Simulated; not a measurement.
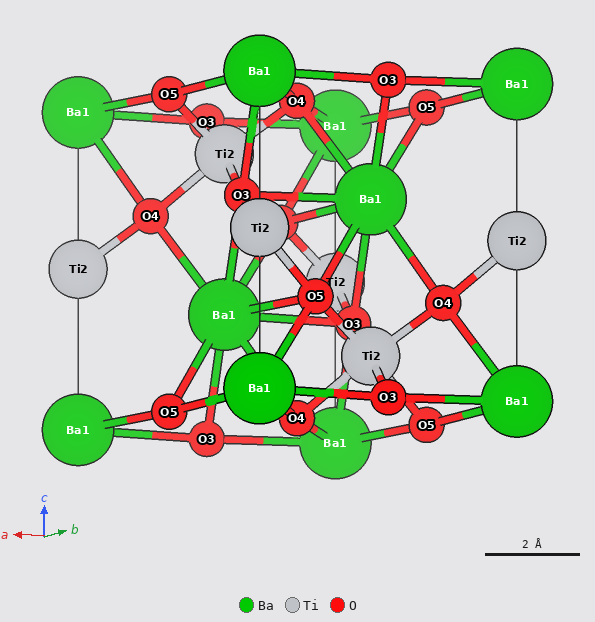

Fig. 1: The structure (ball-and-stick view of the cell 3 times as large as that of the calculation, set on its symmetry axes, seen at an oblique angle; atoms are numbered from 1 in the order of the input).

**Run report: BaTiO₃, single-point calculation**

BaTiO₃ (5 atoms in the cell), computed with DFT, PBE, plane waves, PAW, Ueff = 4 eV on Ti d, no spin polarisation.

The structure derives from an entry of the Crystallography Open Database. Figures and captions count atoms from 1; the log counts them from 0 in places.

**Log**
```
Ba: projections on atomic orbitals take those of the free atom [Kr 4d10] 5s2 5p6 6s2, of charge +0.00 (hamiltonian.pseudopotentials.projection_atoms); the dataset's partial waves leave at most 9.7e-6 of an orbital's norm unspanned inside its sphere
Ti: projections on atomic orbitals take those of the free atom [Ne] 3s2 3p6 3d2 4s2, of charge +0.00 (hamiltonian.pseudopotentials.projection_atoms); the dataset's partial waves leave at most 4.1e-7 of an orbital's norm unspanned inside its sphere
O: projections on atomic orbitals take those of the free atom [He] 2s2 2p4, of charge +0.00 (hamiltonian.pseudopotentials.projection_atoms); the dataset's partial waves leave at most 1.9e-8 of an orbital's norm unspanned inside its sphere
Engine: dft, x86_64-unknown-linux-gnu
Pseudopotentials: kind: paw
Pseudopotential: Ba, paw, valence charge 10, recommended cutoff 420 eV (normal), Ba.paw
Pseudopotential: Ti, paw, valence charge 12, recommended cutoff 420 eV (normal), Ti.paw
Pseudopotential: O, paw, valence charge 6, recommended cutoff 420 eV (normal), O.paw
Functional definition: PBE
  parameter kappa = 0.804
  parameter beta = 0.06672455060314922
  exchange = pbe_x(kappa = kappa, mu = beta*pi^2/3)
  correlation = pbe_c(beta = beta)
Crystal: 5 atoms, lattice volume = 64.196 Å³
Basis set: ecut = 420 eV, 1237 PW (Γ), exchange–correlation on 54×54×54 points (8 copies of the dense FFT grid, shifted against one another)
Bands: 25, of which v1, the nominal top of the filled ones, is band 20 counted from 1 (19 counted from 0)
Symmetry: 6 space group operations
Space group: R3m (ITA 160), of the structure as read, at distance tolerance 4.0e-5 Å
k-points: 85 of 729 (time reversal used)
Non-local potential: Ba, projectors of the file, l = 0: 3, l = 1: 2, l = 2: 2, l = 3: 2
Non-local potential: Ti, projectors of the file, l = 0: 3, l = 1: 2, l = 2: 3, l = 3: 1
Non-local potential: O, projectors of the file, l = 0: 2, l = 1: 2, l = 2: 1
PAW form: soft (Blöchl's): semilocal exchange-correlation on the pseudo side does not see the compensation charge
PAW one-centre angular grid: Ba, 194 points (default); XC on 64 Gauss nodes
PAW one-centre angular grid: Ti, 590 points (default); XC on 64 Gauss nodes
PAW one-centre angular grid: O, 110 points (default); XC on 64 Gauss nodes
Initial density: superposition of atomic densities (chi_scale 0.1, normalization cell, long waves kept (reshape's long-wave potential 0.00 eV rms))
Initial wavefunctions: pseudopotential atomic-orbital guess
Functional: x = pbe(κ = 0.804, μ = 0.2195149727645171), c = pbe(β = 0.06672455060314922)
SCF iter   1: F=—  HF=-10156.838502 eV  |F-HF|=—  |Δ(HF+E_count)|=         —  Δρ=6.09e-2  dr2=3.49e0  ethr=3.10e-3  ⟨swp⟩=7.8  Hψ=11776  notcnv=0
preconditioner: auto → Resta (q_TF=auto, 2.521 Å⁻¹)  ε∞=5.3  [insulator: Δε(μ)=3.611 eV  Ē_g=12.213 eV  σ=0.020 eV  W_gap=1.00  n_scr=18 (ndim 8)  ℏωp=25.4 eV  f_vac=0.000  D(μ)=0.00/eV (n_scr^D=0)  ε∞_Penn≈5.3]
SCF iter   2: F=—  HF=-10156.181255 eV  |F-HF|=—  |Δ(HF+E_count)|=   6.57e-1  Δρ=3.24e-2  dr2=6.22e-1  ethr=3.10e-3  ⟨swp⟩=3.0  Hψ=5726  notcnv=0  defer=85
SCF iter   3: F=—  HF=-10156.112666 eV  |F-HF|=—  |Δ(HF+E_count)|=   6.86e-2  Δρ=1.46e-2  dr2=1.77e-1  ethr=1.55e-3  ⟨swp⟩=2.4  Hψ=3263  notcnv=0  defer=85
SCF iter   4: F=—  HF=-10156.103270 eV  |F-HF|=—  |Δ(HF+E_count)|=   9.40e-3  Δρ=6.83e-3  dr2=2.71e-2  ethr=4.42e-4  ⟨swp⟩=2.6  Hψ=3557  notcnv=0  defer=85
SCF iter   5: F=—  HF=-10156.104142 eV  |F-HF|=—  |Δ(HF+E_count)|=   8.72e-4  Δρ=1.68e-3  dr2=1.72e-3  ethr=6.78e-5  ⟨swp⟩=3.6  Hψ=4573  notcnv=0  defer=85
SCF iter   6: F=—  HF=-10156.104712 eV  |F-HF|=—  |Δ(HF+E_count)|=   5.70e-4  Δρ=3.79e-4  dr2=8.91e-5  ethr=4.30e-6  ⟨swp⟩=2.1  Hψ=3532  notcnv=0  defer=85
SCF iter   7: F=—  HF=-10156.104759 eV  |F-HF|=—  |Δ(HF+E_count)|=   4.74e-5  Δρ=6.88e-5  dr2=2.42e-6  ethr=2.23e-7  ⟨swp⟩=2.1  Hψ=3602  notcnv=0  defer=85
SCF iter   8: F=—  HF=-10156.104763 eV  |F-HF|=—  |Δ(HF+E_count)|=   3.69e-6  Δρ=1.19e-5  dr2=1.31e-7  ethr=6.05e-9  ⟨swp⟩=2.0  Hψ=3413  notcnv=0  defer=85
SCF iter   9: F=-10156.104763 eV  HF=-10156.104763 eV  |F-HF|=1.17e-9  |Δ(HF+E_count)|=   1.16e-7  Δρ=2.01e-6  dr2=2.25e-9  ethr=2.50e-10  ⟨swp⟩=11.7  Hψ=10710  notcnv=0
SCF 1 converged in 9 iterations: F = -10156.104763 eV  dr2 = 2.25e-9
  greatest PAW one-centre occupation: 0.999 electrons in one spin orbital (limit 2), on the Ti atom at site 1 (counted from 0), in its partial waves of l = 0
```

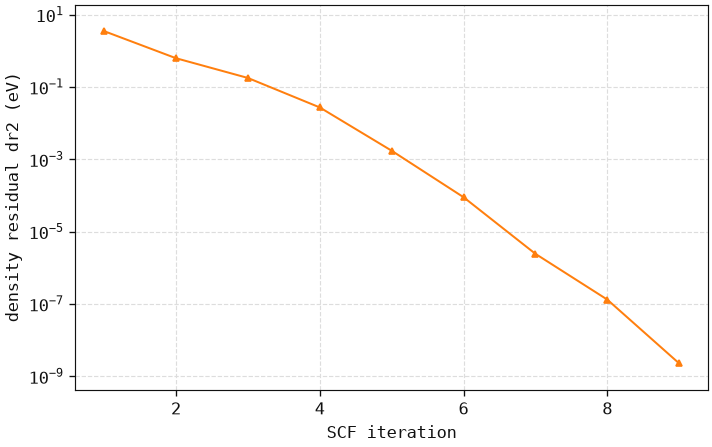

Fig. 2: Convergence of the self-consistent field: density residual dr2 against the SCF iteration. The residual falls at every step.

```
SCF converged after 9 iterations
Free energy (F): -10156.104763 eV
Harris-Foulkes:  -10156.104763 eV  (|F-HF|=1.17e-9)
Internal energy: -10156.104763 eV  (E = F + TS)
E sigma→0 (E₀):  -10156.104763 eV
Fermi energy:    11.638804 eV
--- Per-component energies (eV) ---
  E_band       = -142.959002
  E_kinetic    = 970.390130
  E_local      = -2094.673380  (includes V_loc(G=0)·N_el)
  E_nonlocal   = 202.101950
  E_hartree    = 815.706633
  E_xc         = -491.957219
  E_vxc        = -546.768420  (∫ρ·V_xc dr)
  E_hubbard    = 3.362951  (on-site DFT+U / exact-exchange correction)
  E_vhub       = 2.340317  (the Hubbard potential's part of the band-sum identity)
  E_paw        = -6743.845911  (= ΣΔE_a)
  E_vpaw       = -307.769937  (= ΣTr[D̂ρ^β])
  E_aug_tail   = 0.007436  (compensation charges beyond the density's cutoff)
  E_ewald      = -2817.197352
  E_smearing   = -0.000000  (= −TS)
  E_closure    = 0.000000  (closes the sum)
  Σ components = -10156.104763   (vs F -10156.104763, Δ=0.00e0)
--- Forces (eV/Å), atoms counted from 1 ---
  atom   1  Ba     0.00000000     0.00000000     0.00307798
  atom   2  Ti    -0.00000000     0.00000000    -0.00757976
  atom   3  O      0.00000000     0.00279327     0.00150327
  atom   4  O      0.00241904    -0.00139664     0.00150327
  atom   5  O     -0.00241904    -0.00139664     0.00150327
  max |Σ_I F_I| component: 8.04e-6 eV/Å
--- Stress (GPa, compression-positive) ---
        4.176983      -0.000000       0.000000
       -0.000000       4.176983      -0.000000
       -0.000000      -0.000000       3.564536
  P = ⅓ Tr σ = 3.9728 GPa (39.728 kbar)
--- Band table (eV; the first three rows and the last of 85) ---
  k-point 0: bands = ["-47.1309", "-23.3109", "-23.3100", "-23.3100", "-14.2382", "-6.4396", "-5.6577", "-5.6577", "0.5600", "0.5600", "0.5676", "8.0638", "8.0781", "8.0781", "9.2662", "9.2662", "9.3360", "10.1851", "10.2271", "10.2271", "12.8701", "12.8701", "12.9263", "14.3211", "14.3211"]
  k-point 1: bands = ["-47.1308", "-23.3154", "-23.3104", "-23.3098", "-14.2244", "-6.4438", "-5.6583", "-5.6544", "0.5810", "0.5861", "0.6126", "7.8631", "8.0411", "8.0466", "9.1393", "9.1546", "9.2517", "9.9035", "10.1516", "10.1626", "12.8941", "13.0619", "13.0697", "14.3269", "14.6632"]
  k-point 2: bands = ["-47.1304", "-23.3283", "-23.3098", "-23.3092", "-14.1891", "-6.4805", "-5.6459", "-5.6287", "0.6355", "0.6417", "0.7372", "7.3576", "7.9404", "7.9420", "8.8974", "8.9307", "9.0431", "9.3713", "9.9694", "9.9785", "12.9275", "13.4848", "13.5062", "14.3376", "15.3227"]
  k-point 84: bands = ["-47.1287", "-23.3487", "-23.3476", "-23.3476", "-13.9759", "-5.5974", "-5.5498", "-5.5419", "-0.0690", "-0.0678", "-0.0015", "5.9103", "6.7051", "6.7077", "8.1266", "8.2386", "8.2402", "10.3548", "10.3585", "10.4073", "14.7701", "14.8017", "14.8059", "17.1949", "17.2293"]
Occupation matrices written to [file]
```

This output came from the following input.

**The input**
```yaml
crystal:
  lattice:
    - [2.8276681575, 1.6325549719, 2.317731608]
    - [-2.8276681575, 1.6325549719, 2.317731608]
    - [0.0, -3.2651099438, 2.317731608]
  atoms:
    - { symbol: Ba, position: [-0.000683093, -0.000683093, -0.000683093] }
    - { symbol: Ti, position: [0.5056149703, 0.5056149703, 0.5056149703] }
    - { symbol: O, position: [0.4924639372, 0.4924639372, 0.9888402484] }
    - { symbol: O, position: [0.4924639372, 0.9888402484, 0.4924639372] }
    - { symbol: O, position: [0.9888402484, 0.4924639372, 0.4924639372] }
basis:
  ecutwfc: 420
kpoints:
  mp_grid: { grid: [9, 9, 9] }
hamiltonian:
  xc: pbe
  hubbard: { sites: [{ species: Ti, l: d, u_eff: 4.0 }] }
scf:
  occupations: { method: gaussian, width: 0.02 }
output:
  forces: true
  eigenvalues: true
  stress: true
```

Run as:
```bash
dft run input.yaml --threads 1 --pin off --max-ram 2560MiB --backend cpu --events-out ev --progress --plain --runs-dir out
```

**Key numbers**

| quantity | value |
| --- | --- |
| outcome | converged |
| space group (tolerance 0.01 Å) | R3m (160) |
| electrons treated | 40 |
| free energy | −10156.1048 eV |
| Fermi energy | 11.639 eV |
| gap on the k-point mesh | 2.46 eV |
| pressure | 3.97 GPa |
| largest force (length of the vector) | 0.008 eV/Å |
| hardware | 1 thread of an x86-64 CPU, shared host |
| wall time | 11 s |
| peak memory | 0.58 GiB |

Settings chosen away from the usual ones: kpoints.mp_grid.grid set to [9, 9, 9] (from [6, 6, 6]).
